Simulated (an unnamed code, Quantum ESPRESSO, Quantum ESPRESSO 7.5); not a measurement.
# Work function of Cr(100), 7 layers

Wanted: work functions and the surface dipole of Cr(100), 7 layers at several levels.

Program: Quantum ESPRESSO 7.5. Level of theory: plane-wave DFT, PBE, GBRV ultrasoft pseudopotentials (geometry and cross-check by the unnamed code with PAW datasets; geometry under PBE). Results are calculated unless marked as measured.

**What experiment says.**

“Anisotropic work function of elemental crystals” (2019, arxiv:1902.07811) quotes from earlier work for Cr (polycrystalline sample, no single face): work function, loosely compared (polycrystalline sample, no single face) 4.5 eV.

Most raw output is cut from this account.

## 1. Starting point

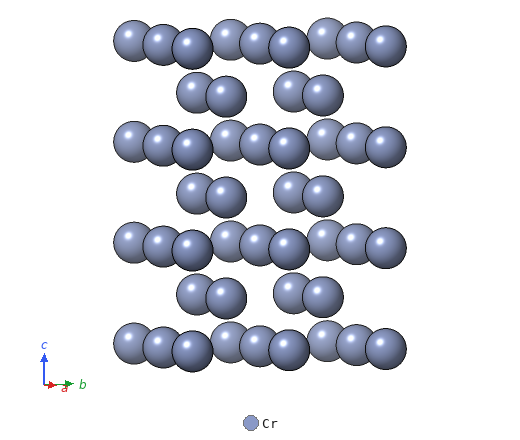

The starting structure, seen from the side, with the c axis up (chromium light blue). 2×2×1 cells are drawn. Some periodic images of atoms are drawn too.

The cell holds 7 atoms: 7 Cr. Cell: a = 2.880 Å, b = 2.880 Å, c = 24.640 Å, α = 90.0°, β = 90.0°, γ = 90.0°. It derives from Cr. Vacuum lies along c.

## 2. Relaxation with the unnamed code

The geometry comes first, from a plane-wave PAW code, so that the later runs on this slab share one structure.

Input file input.yaml:

```yaml
crystal:
  lattice:
    - [2.88, 0.0, 0.0]
    - [0.0, 2.88, 0.0]
    - [0.0, 0.0, 24.64]
  atoms:
    - { symbol: Cr, position: [0.0, 0.0, 0.3246753247], spin: 2.0 }
    - { symbol: Cr, position: [0.5, 0.5, 0.3831168831], spin: -2.0 }
    - { symbol: Cr, position: [0.0, 0.0, 0.4415584416], spin: 2.0 }
    - { symbol: Cr, position: [0.5, 0.5, 0.5], spin: -2.0 }
    - { symbol: Cr, position: [0.0, 0.0, 0.5584415584], spin: 2.0 }
    - { symbol: Cr, position: [0.5, 0.5, 0.6168831169], spin: -2.0 }
    - { symbol: Cr, position: [0.0, 0.0, 0.6753246753], spin: 2.0 }
magnetization:
  spin_polarized: true
kpoints:
  mp_grid: { grid: [8, 8, 1] }
hamiltonian:
  xc: pbe
scf:
  occupations: { method: fermi_dirac, width: 0.1 }
  convergence: { dr2_threshold: 1.0e-08 }
efield:
  axis: 3
  dipole_correction: true
  ramp_position: 0.97
  ramp_width: 0.04
relax:
  f_tol: 0.01
  constraints: [{ sites: [2, 3, 4] }]
output:
  write_potential: true
  write_density: true
  volumetric_format: npy
```

Command:

```sh
$ dft run input.yaml --threads 8 --pin off --max-ram 16384MiB --backend cpu --events-out ev --progress --plain --runs-dir out
```

Run time: 37 s. Hardware: 8 threads of Arm Neoverse V2, shared host; peak memory 0.99 GiB; 4.7 min of CPU time.

Step by step:

| step | energy less that of the first step (eV) | largest force component (eV/Å) |
| --- | --- | --- |
| 1 | 0.0000 | 0.4698 |
| 2 | -0.0299 | 0.3298 |
| 3 | -0.0445 | 0.0998 |
| 4 | -0.0455 | 0.0173 |
| 5 | -0.0456 | 0.0003 |

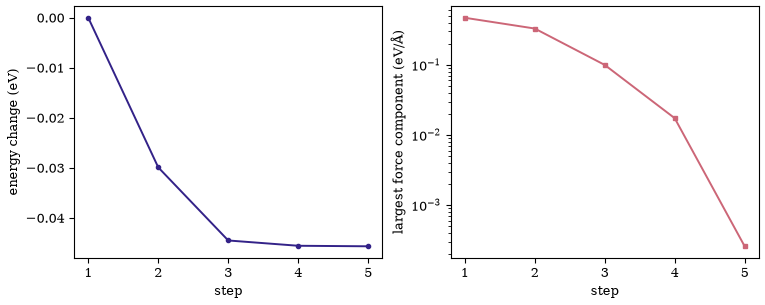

Energy and largest force along the relaxation.

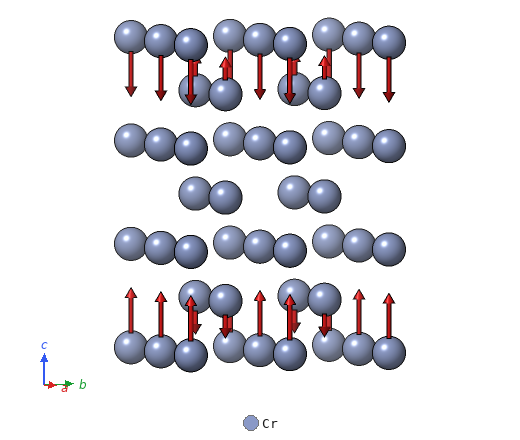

Displacements in the relaxation, exaggerated; the longest in the cell stands for 0.06 Å. 2×2×1 cells are drawn. Some periodic images of atoms are drawn too.

The atoms that moved most (Å):

| atom | dx | dy | dz | length |
| --- | --- | --- | --- | --- |
| Cr1 | 0.000 | 0.000 | 0.064 | 0.064 |
| Cr7 | 0.000 | 0.000 | -0.064 | 0.064 |
| Cr6 | 0.000 | 0.000 | 0.033 | 0.033 |
| Cr2 | 0.000 | 0.000 | -0.033 | 0.033 |

The relaxation lowers the energy by 7 meV an atom. Held were the atoms numbered 3, 4 and 5; the forces quoted are those on the free ones.

This step gave:

* free energy: -23641.0940 eV
* energy at zero smearing: -23641.0319 eV
* smearing term TS: 0.1241 eV
* Fermi energy: 5.616 eV
* magnetization: 3.855 μB
* absolute magnetization: 12.65 μB
* site moments: 2.391, -1.414, 1.238, -1.200, 1.238, -1.414, 2.391 μB
* symmetry operations: 8
* work function of the upper face: 3.677 eV
* work function of the lower face: 3.678 eV
* dipole along the normal: 4.13e-6 e·Å

## 3. SCF with pw.x

One self-consistent run gives the Fermi level and the density from which pp.x builds the potential.

Level of this step: plane-wave DFT, PBE, GBRV ultrasoft pseudopotentials (Quantum ESPRESSO 7.5).

Input file scf.in:

```
&control
  prefix = 'scf'
  outdir = './out'
  pseudo_dir = './pseudo'
  calculation = 'scf'
  tprnfor = .true.
/
&system
  ibrav = 0
  nat = 7
  ntyp = 2
  ecutwfc = 40
  ecutrho = 200
  occupations = 'smearing'
  smearing = 'mv'
  degauss = 0.02
  nspin = 2
  starting_magnetization(1) = 0.33
  starting_magnetization(2) = -0.33
/
&electrons
  conv_thr = 1e-07
  mixing_beta = 0.4
  electron_maxstep = 120
  mixing_mode = 'local-TF'
/
ATOMIC_SPECIES
  Cr  51.9961  cr_pbe_v1.5.uspp.F.UPF
  Cr2 51.9961  cr_pbe_v1.5.uspp.F.UPF
CELL_PARAMETERS angstrom
  2.88000000000000 0.00000000000000 0.00000000000000
  0.00000000000000 2.88000000000000 0.00000000000000
  0.00000000000000 0.00000000000000 24.64000000000000
ATOMIC_POSITIONS crystal
  Cr  -0.000000000000 0.000000000000 0.327255329895
  Cr2 0.500000000000 0.500000000000 0.381775410052
  Cr  0.000000000000 0.000000000000 0.441558441600
  Cr2 0.500000000000 0.500000000000 0.500000000000
  Cr  0.000000000000 0.000000000000 0.558441558400
  Cr2 0.500000000000 0.500000000000 0.618224599552
  Cr  -0.000000000000 0.000000000000 0.672744679106
K_POINTS automatic
  8 8 1 0 0 0
```

Command:

```sh
$ OMP_NUM_THREADS=1 mpirun -n 8 pw.x -nk 4 -in scf.in > scf.out
```

This step gave:

| Property | Result |
| --- | --- |
| free energy | -16710.9304 eV |
| Fermi energy | 5.633 eV |
| magnetization | 3.94 μB |
| absolute magnetization | 13.4 μB |
| site moments | 2.461, -1.509, 1.341, -1.301, 1.341, -1.509, 2.461 μB |

The run needed 23 iterations to bring the estimated error under 1e-07 Ry; the largest force on any atom, held or free, is 0.26 eV/Å. The cell keeps a moment of 3.9 μB; the absolute moment is much larger, so some atoms point against the others, which may be a metastable state.

## 4. Potential by pp.x

The vacuum level is read from the electrostatic potential (plot_num = 11), averaged over planes.

Input file pot.in:

```
&inputpp
  prefix = 'scf'
  outdir = './out'
  filplot = 'pot.dat'
  plot_num = 11
/
```

Command:

```sh
$ OMP_NUM_THREADS=1 mpirun -n 8 pp.x -in pot.in > pot.out
```

This step gave:

| Item | Value |
| --- | --- |
| work function of the upper face | 3.673 eV |
| slope of the potential above | 0.001011 eV/Å |
| upper vacuum line continued to the top atoms, over the Fermi level | 3.668 eV |
| work function of the lower face | 3.673 eV |
| slope of the potential below | -6.95e-4 eV/Å |
| lower vacuum line continued to the bottom atoms, over the Fermi level | 3.669 eV |

The potential energy, planar mean oscillates, so the rows of the table below give means over windows of 1.37 Å about each position, cut where the curve ends. Its maxima inside the range that stand out by 2 % of the span (Å: eV): 8.8: -8.89, 10.2: -6.56, 11.6: -7.04, 13.0: -7.04, 14.5: -6.56, 15.9: -8.89. Its minima: 8.1: -18.3, 9.4: -18.6, 10.8: -18.3, 12.3: -18.4, 13.8: -18.3, 15.3: -18.6, 16.5: -18.3.

Electrostatic potential energy of an electron; zero at the Fermi level. The potential energy, planar mean by z; means over each step:

| z (Å) | potential energy, planar mean (eV) |
| --- | --- |
| 0.69 | 3.67 |
| 2.06 | 3.67 |
| 3.43 | 3.67 |
| 4.79 | 3.63 |
| 6.17 | 2.98 |
| 7.54 | -7.98 |
| 8.91 | -13.8 |
| 10.28 | -12.1 |
| 11.65 | -12.4 |
| 13.02 | -12.4 |
| 14.39 | -12.1 |
| 15.76 | -13.8 |
| 17.12 | -7.70 |
| 18.50 | 3.01 |
| 19.86 | 3.64 |
| 21.23 | 3.67 |
| 22.61 | 3.67 |
| 23.98 | 3.67 |

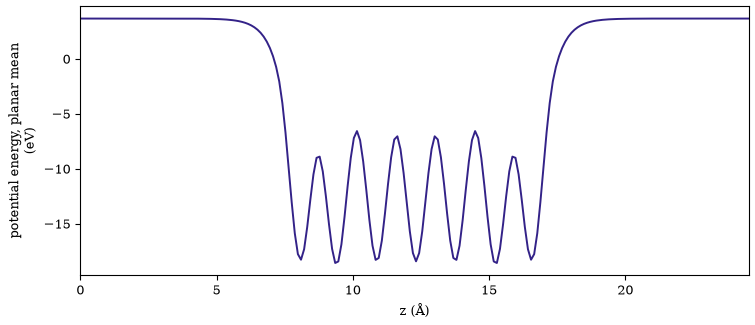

Potential energy, planar mean, plotted against z.

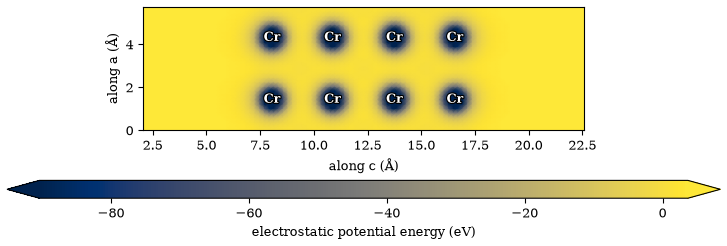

Electrostatic potential energy in the ca plane at fractional y = 0.000, with atoms of Cr within 0.2 Å of it. With pseudopotentials it is smooth inside the atoms' cores, unlike the true potential. The map starts off the cell's origin, so that atoms lie inside it. The far vacuum is left out of the map.

The vacuum is flat to 1.0 meV/Å, so its level is well defined. Inside the slab the curve depends on the local part of the pseudopotentials; only the vacuum level has a meaning of its own.

## 5. Macroscopic average

average.x takes the planar mean and smooths it over a window of one repeat.

Input file avg.in:

```
1
pot.dat
1.0
684
3
2.7212056195
```

Command:

```sh
$ OMP_NUM_THREADS=1 average.x < avg.in > avg.out
```

Numbers from this step:

| Item | Value |
| --- | --- |
| average.x's running mean inside the slab, on the run's own zero | -6.970 eV |
| mean potential by an exact Fourier window inside the slab, on the run's own zero | -6.977 eV |

The potential energy (planar mean) oscillates, so the rows of the table below give means over windows of 1.44 Å about each position, cut where the curve ends. Its maxima inside the range that stand out by 2 % of the span (Å: eV): 8.8: -8.76, 10.2: -6.57, 11.6: -6.96, 13.0: -7.04, 14.5: -6.57, 15.9: -8.76. Its minima: 8.1: -18.3, 9.4: -18.6, 10.9: -18.3, 12.3: -18.4, 13.8: -18.4, 15.2: -18.7, 16.6: -18.3.

Electrostatic potential energy of an electron; zero at the Fermi level; window 1.4400 Å. The potential energy by z; means over each step:

| z (Å) | planar mean (eV) | running mean (eV) |
| --- | --- | --- |
| 0.72 | 3.67 | 3.67 |
| 2.16 | 3.67 | 3.67 |
| 3.60 | 3.67 | 3.67 |
| 5.04 | 3.61 | 3.58 |
| 6.48 | 2.27 | 1.60 |
| 7.92 | -11.6 | -10.5 |
| 9.36 | -13.1 | -13.2 |
| 10.80 | -12.6 | -12.5 |
| 12.24 | -12.7 | -12.7 |
| 13.68 | -12.6 | -12.6 |
| 15.12 | -12.9 | -13.0 |
| 16.56 | -12.3 | -11.6 |
| 18.00 | 1.68 | 0.736 |
| 19.44 | 3.58 | 3.54 |
| 20.88 | 3.67 | 3.67 |
| 22.32 | 3.67 | 3.67 |
| 23.76 | 3.67 | 3.67 |

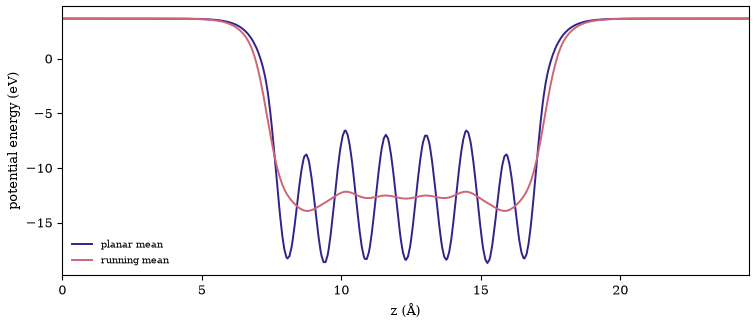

Potential energy against z.

Where the running mean is not flat inside, average.x's window, rounded to the grid, doesn't match the spacings there.

## 6. Valence density

plot_num = 0 writes the valence density.

Input file rho.in:

```
&inputpp
  prefix = 'scf'
  outdir = './out'
  filplot = 'rho.dat'
  plot_num = 0
/
```

Command:

```sh
$ OMP_NUM_THREADS=1 mpirun -n 8 pp.x -in rho.in > rho.out
```

Read from the output:

```
electrons by integration : 98.00 e
```

The valence density, planar mean oscillates, so the rows of the table below give means over windows of 1.37 Å about each position, cut where the curve ends. Its maxima inside the range that stand out by 2 % of the span (Å: e/Å³): 8.1: 1.73, 9.4: 1.73, 11.0: 1.73, 12.4: 1.74, 13.7: 1.73, 15.3: 1.73, 16.5: 1.73. Its minima: 8.8: 0.623, 10.2: 0.475, 11.6: 0.511, 13.0: 0.511, 14.5: 0.475, 15.9: 0.623.

Mean over planes. Table of valence density, planar mean by z; means over each step:

| z (Å) | valence density, planar mean (e/Å³) |
| --- | --- |
| 3.43 | 5.3e-5 |
| 4.79 | 9.4e-4 |
| 6.17 | 0.0174 |
| 7.54 | 0.803 |
| 8.91 | 1.25 |
| 10.28 | 1.11 |
| 11.65 | 1.14 |
| 13.02 | 1.14 |
| 14.39 | 1.11 |
| 15.76 | 1.25 |
| 17.12 | 0.779 |
| 18.50 | 0.0167 |
| 19.86 | 9.0e-4 |
| 21.23 | 5.1e-5 |

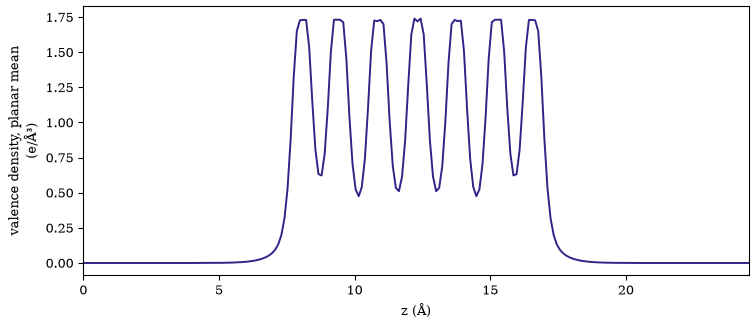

Valence density, planar mean, plotted against z.

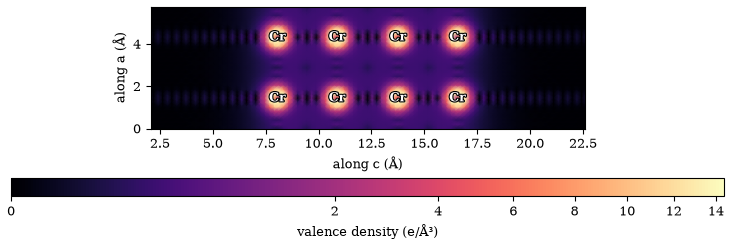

Valence density in the ca plane at fractional y = 0.000, with atoms of Cr within 0.2 Å of it. It is the smooth field of the valence electrons, not physical close to the nuclei. The map starts off the cell's origin, so that atoms lie inside it. The colour scale is stretched toward low values. The far vacuum is left out of the map.

The density integrates to 98.000 electrons, as the 98 of the input ask.

## 7. Projected density of states

projwfc.x splits the states by atom and orbital; the spilling says how much the atomic basis misses.

Input file pdos.in:

```
&projwfc
  prefix = 'scf'
  outdir = './out'
  filpdos = 'pdos'
  Emin = -2.367
  Emax = 9.633
  DeltaE = 0.1
  ngauss = 0
  degauss = 0.01
/
```

Command:

```sh
$ OMP_NUM_THREADS=1 mpirun -n 8 projwfc.x -in pdos.in > pdos.out
```

Numbers from this step:

* spilling of the projection: 0.0206

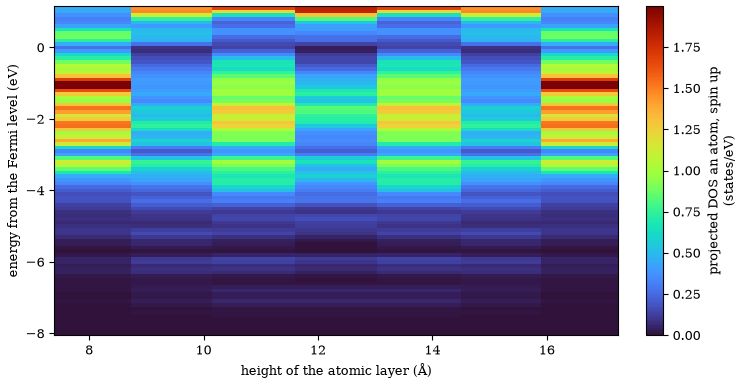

Projected DOS an atom, spin up over height of the atomic layer and energy from the Fermi level. Columns are the atomic layers from the bottom up.

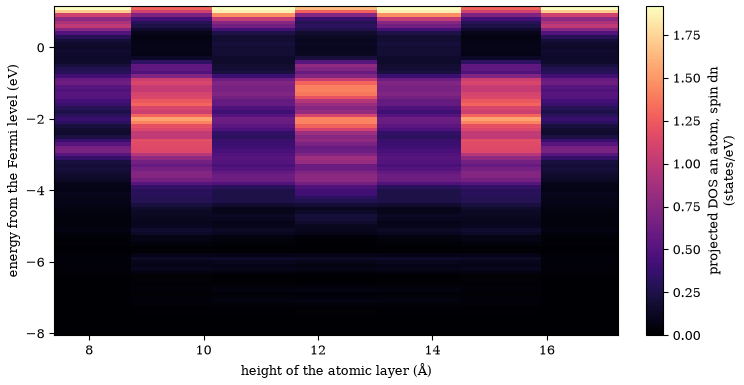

Projected DOS an atom, spin dn over height of the atomic layer and energy from the Fermi level. Columns are the atomic layers from the bottom up.

The atomic orbitals miss 2.1 % of the occupied states, so charges and projections are rough.

## 8. Self-consistent run: open boundaries by the effective screening medium

The effective screening medium with bc1 puts vacuum on both sides and removes the images along the normal. The slab must sit about z = 0, symmetry is kept, and the .esm1 file holds the planar potential.

Input file esm.in:

```
&control
  prefix = 'esm'
  outdir = './out'
  pseudo_dir = './pseudo'
  calculation = 'scf'
  tprnfor = .true.
/
&system
  ibrav = 0
  nat = 7
  ntyp = 2
  ecutwfc = 40
  ecutrho = 200
  occupations = 'smearing'
  smearing = 'mv'
  degauss = 0.02
  assume_isolated = 'esm'
  esm_bc = 'bc1'
  nspin = 2
  starting_magnetization(1) = 0.33
  starting_magnetization(2) = -0.33
/
&electrons
  conv_thr = 1e-07
  mixing_beta = 0.4
  electron_maxstep = 120
  mixing_mode = 'local-TF'
/
ATOMIC_SPECIES
  Cr  51.9961  cr_pbe_v1.5.uspp.F.UPF
  Cr2 51.9961  cr_pbe_v1.5.uspp.F.UPF
CELL_PARAMETERS angstrom
  2.88000000000000 0.00000000000000 0.00000000000000
  0.00000000000000 2.88000000000000 0.00000000000000
  0.00000000000000 0.00000000000000 24.64000000000000
ATOMIC_POSITIONS crystal
  Cr  -0.000000000000 0.000000000000 -0.172744674606
  Cr2 0.500000000000 0.500000000000 -0.118224594449
  Cr  0.000000000000 0.000000000000 -0.058441562901
  Cr2 0.500000000000 0.500000000000 -0.000000004501
  Cr  0.000000000000 0.000000000000 0.058441553899
  Cr2 0.500000000000 0.500000000000 0.118224595051
  Cr  -0.000000000000 0.000000000000 0.172744674606
K_POINTS automatic
  8 8 1 0 0 0
```

Command:

```sh
$ OMP_NUM_THREADS=1 mpirun -n 8 pw.x -nk 4 -in esm.in > esm.out
```

This step gave:

* free energy: -16710.9306 eV
* Fermi energy: -3.672 eV
* absolute magnetization: 13.39 μB
* site moments: 2.461, -1.509, 1.341, -1.3, 1.341, -1.509, 2.461 μB
* vacuum line at the lower end of the cell, over the Fermi level: 3.672 eV
* vacuum line at the upper end of the cell, over the Fermi level: 3.672 eV

The potential energy, planar mean oscillates, so the rows of the table below give means over windows of 1.37 Å about each position, cut where the curve ends. Its maxima inside the range that stand out by 2 % of the span (Å: eV): -3.5: -8.89, -2.2: -6.57, -0.7: -7.05, 0.7: -7.05, 2.2: -6.57, 3.5: -8.89. Its minima: -4.2: -18.3, -3.0: -18.6, -1.5: -18.3, 0.0: -18.4, 1.5: -18.3, 3.0: -18.6, 4.2: -18.3.

Electrostatic potential energy of an electron; zero at the Fermi level. The potential energy, planar mean by z; means over each step:

| z (Å) | potential energy, planar mean (eV) |
| --- | --- |
| -11.63 | 3.67 |
| -10.27 | 3.67 |
| -8.90 | 3.67 |
| -7.53 | 3.63 |
| -6.16 | 2.98 |
| -4.79 | -7.98 |
| -3.42 | -13.8 |
| -2.05 | -12.1 |
| -0.68 | -12.4 |
| 0.69 | -12.4 |
| 2.06 | -12.1 |
| 3.43 | -13.8 |
| 4.80 | -7.71 |
| 6.17 | 3.01 |
| 7.54 | 3.63 |
| 8.91 | 3.67 |
| 10.28 | 3.67 |
| 11.65 | 3.67 |

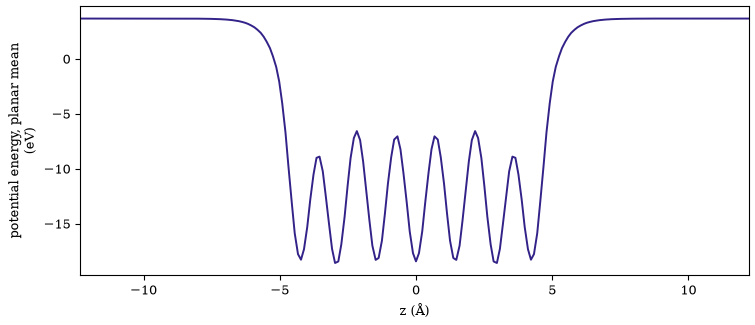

Potential energy, planar mean against z.

The vacuum levels are read from the outermost 0.7 Å of the cell on either side.

The run needed 21 iterations to bring the estimated error under 1e-07 Ry; the largest force on any atom, held or free, is 0.26 eV/Å. The cell keeps a moment of 3.9 μB; the absolute moment is much larger, so some atoms point against the others, which may be a metastable state.

The upper level is 3.672 eV against 3.673 eV from the periodic run.

## 9. SCF with pw.x: PBEsol, PseudoDojo norm-conserving

The geometry stays; functional or pseudopotentials change.

Level of this step: plane-wave DFT, PBEsol, PseudoDojo norm-conserving pseudopotentials (Quantum ESPRESSO 7.5).

Input file dojo-pbesol.in:

```
&control
  prefix = 'dojo-pbesol'
  outdir = './out'
  pseudo_dir = './pseudo'
  calculation = 'scf'
  tprnfor = .true.
/
&system
  ibrav = 0
  nat = 7
  ntyp = 2
  ecutwfc = 86
  ecutrho = 344
  occupations = 'smearing'
  smearing = 'mv'
  degauss = 0.02
  nspin = 2
  starting_magnetization(1) = 0.33
  starting_magnetization(2) = -0.33
/
&electrons
  conv_thr = 1e-07
  mixing_beta = 0.4
  electron_maxstep = 120
  mixing_mode = 'local-TF'
/
ATOMIC_SPECIES
  Cr  51.9961  Cr.dojo-sr-pbesol-0.4.1-standard.upf
  Cr2 51.9961  Cr.dojo-sr-pbesol-0.4.1-standard.upf
CELL_PARAMETERS angstrom
  2.88000000000000 0.00000000000000 0.00000000000000
  0.00000000000000 2.88000000000000 0.00000000000000
  0.00000000000000 0.00000000000000 24.64000000000000
ATOMIC_POSITIONS crystal
  Cr  -0.000000000000 0.000000000000 0.327255329895
  Cr2 0.500000000000 0.500000000000 0.381775410052
  Cr  0.000000000000 0.000000000000 0.441558441600
  Cr2 0.500000000000 0.500000000000 0.500000000000
  Cr  0.000000000000 0.000000000000 0.558441558400
  Cr2 0.500000000000 0.500000000000 0.618224599552
  Cr  -0.000000000000 0.000000000000 0.672744679106
K_POINTS automatic
  8 8 1 0 0 0
```

Command:

```sh
$ OMP_NUM_THREADS=1 mpirun -n 8 pw.x -nk 4 -in dojo-pbesol.in > dojo-pbesol.out
```

Read from the output:

* free energy: -16930.5348 eV
* Fermi energy: 5.596 eV
* magnetization: 3.98 μB
* absolute magnetization: 13.76 μB
* site moments: 2.509, -1.564, 1.383, -1.349, 1.383, -1.564, 2.509 μB

## 10. Electrostatic potential

Input file dojo-pbesol.pot.in:

```
&inputpp
  prefix = 'dojo-pbesol'
  outdir = './out'
  filplot = 'dojo-pbesol.pot.dat'
  plot_num = 11
/
```

Command:

```sh
$ OMP_NUM_THREADS=1 mpirun -n 8 pp.x -in dojo-pbesol.pot.in > dojo-pbesol.pot.out
```

Read from the output:

```
work function of the upper face                                       : 3.747 eV
slope of the potential above                                          : 6.26e-4 eV/Å
upper vacuum line continued to the top atoms, over the Fermi level    : 3.744 eV
work function of the lower face                                       : 3.747 eV
slope of the potential below                                          : -4.36e-4 eV/Å
lower vacuum line continued to the bottom atoms, over the Fermi level : 3.745 eV
```

The upper face goes from 3.673 eV (PBE, GBRV) to 3.747 eV, a change of +0.074 eV.

(Part 1 of 2 ends here.)

[Logs are printed without paths, hosts, clocks, repeated set-up lines and the standing remarks that a program may print on its own settings, such as how far it seeks lower states.]

[Hosts, paths, dates, database ids (printed as entryN), source tags and the programs' standing remarks are cut or masked in the printed files.]

[Maps of the electrostatic potential energy from the unnamed code leave out the sawtooth potential of an applied field or a dipole correction, so their vacuum need not be flat; planar profiles and work functions include it.]
